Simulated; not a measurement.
# GdSi2O: one candidate of a structure search

The task: take a trial cell of GdSi2O to zero force and stress.

Program: an electronic-structure code. Level of theory: DFT PBE, scalar-relativistic, plane waves, PAW. These are calculated values, not measurements.

## Step 1: The starting structure

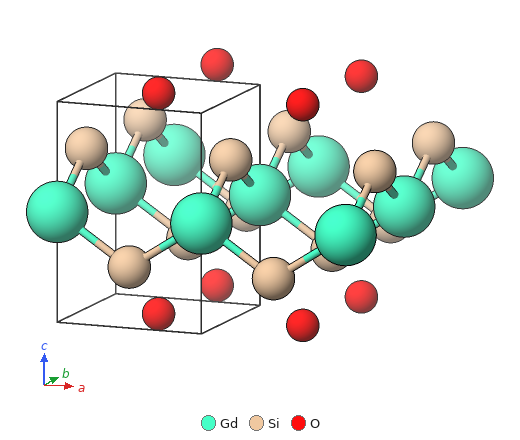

The starting structure, seen slightly off an axis (gadolinium teal, silicon light orange, oxygen red). 2×2×1 cells are drawn. Atoms on the faces are drawn again on the opposite ones.

As a file:

```cif
data_structure
_symmetry_space_group_name_H-M 'P 1'
_symmetry_Int_Tables_number 1
_cell_length_a 3.6400
_cell_length_b 3.6400
_cell_length_c 5.2644
_cell_angle_alpha 90.000
_cell_angle_beta 90.000
_cell_angle_gamma 90.000
_cell_volume 69.75
loop_
_atom_site_label
_atom_site_type_symbol
_atom_site_fract_x
_atom_site_fract_y
_atom_site_fract_z
_atom_site_occupancy
Gd1 Gd 0.00000 0.00000 0.50000 1
Si1 Si 0.50000 0.00000 0.27642 1
Si2 Si 0.00000 0.50000 0.72358 1
O1 O 0.50000 0.50000 0.00000 1
```

A structure generator made this guess: species swapped into a database cell of ZnCdS2 (P-4m2, No. 115), with Gd on the Zn sites, O on the Cd sites and Si on the S sites. Lengths come from tabulated atomic sizes and are only a guess.

## Step 2: The guess as it stands, on a coarse mesh

Input file input.yaml:

```yaml
crystal:
  lattice:
    - [3.63996458, 0.0, 0.0]
    - [0.0, 3.63996458, 0.0]
    - [0.0, 0.0, 5.2644201]
  atoms:
    - { symbol: Gd, position: [0.0, 0.0, 0.5], spin: 7.0 }
    - { symbol: Si, position: [0.5, 0.0, 0.27642095] }
    - { symbol: Si, position: [0.0, 0.5, 0.72357905] }
    - { symbol: O, position: [0.5, 0.5, 0.0] }
basis:
  ecutwfc: 420
kpoints:
  mp_grid: { grid: [6, 6, 4] }
hamiltonian:
  xc: pbe
scf:
  occupations: { method: gaussian, width: 0.1 }
  lower_state_search: "off"
output:
  forces: true
  stress: true
  eigenvalues: true
  populations: true
magnetization:
  spin_polarized: true
```

On the command line:

```bash
$ dft run input.yaml --threads 1 --pin off --max-ram 2560MiB --backend cpu --events-out ev --progress --plain --runs-dir out
```

Log (excerpt; [...] marks lines left out):

```text
[...]
SCF converged after 20 iterations
an eigenvalue changed by more than its tolerance at an iteration that met the thresholds in force, so the SCF went on 1 time: the last check found none over its tolerance
Magnetization: 7.7495 μB (19.8747 up, 12.1253 down)
Absolute magnetization: 7.8273 μB (∫|ρ↑−ρ↓|, with the PAW one-centre terms)
Spin contamination: 0.0332 ħ² per cell (⟨S²⟩ above its minimum at these occupations)
Per-site moments (μB) at R_I (Å): [(6.709242685930206, 0.8940596215130603), (0.06699385831405782, 0.8940596215130603), (0.06699385831405853, 0.8940596215130603), (0.11820983396572107, 0.9612162546170507)]
Free energy (F): -11159.580305 eV
[...]
  atom   1  Gd     0.00000000     0.00000000     0.00000000
  atom   2  Si     0.00000000     0.00000000    -9.91489932
  atom   3  Si    -0.00000000     0.00000000     9.91489932
  atom   4  O      0.00000000     0.00000000     0.00000000
[...]
--- Stress (GPa, compression-positive) ---
       39.096297       0.000000       0.000000
        0.000000      39.096297       0.000000
       -0.000000       0.000000      38.953528
  P = ⅓ Tr σ = 39.0487 GPa (390.487 kbar)
--- Band table (eV; the first three rows and the last of 60) ---
[... band rows left out ...]
[...]
--- Löwdin populations: 4 sites ---
  site symbol       q [e]    m [muB]
     0     Gd     19.0220     7.5077
     1     Si      3.0855     0.0528
     2     Si      3.0855     0.0528
     3      O      6.6043     0.1282
  spilling = 0.006333 (of n_electrons = 32.000000)
```

Wall time 33 s (1 thread of AMD EPYC (Zen 3), shared host); peak memory 0.44 GiB.

Site by site:

| atom | moment in the atom's sphere (μB) | Löwdin electrons |
| --- | --- | --- |
| Gd1 | 6.71 | 19.02 |
| Si2 | 0.07 | 3.09 |
| Si3 | 0.07 | 3.09 |
| O4 | 0.12 | 6.60 |

The Löwdin counts miss 0.20 of the 32 electrons, which the atomic orbitals do not span, so they are no charges.

The probe gives pressure 39.0 GPa, largest force 9.91 eV/Å, gap on this mesh none (metal). A guess like this is first relaxed loosely on the coarse mesh.

(Part 1 of 4 ends here.)
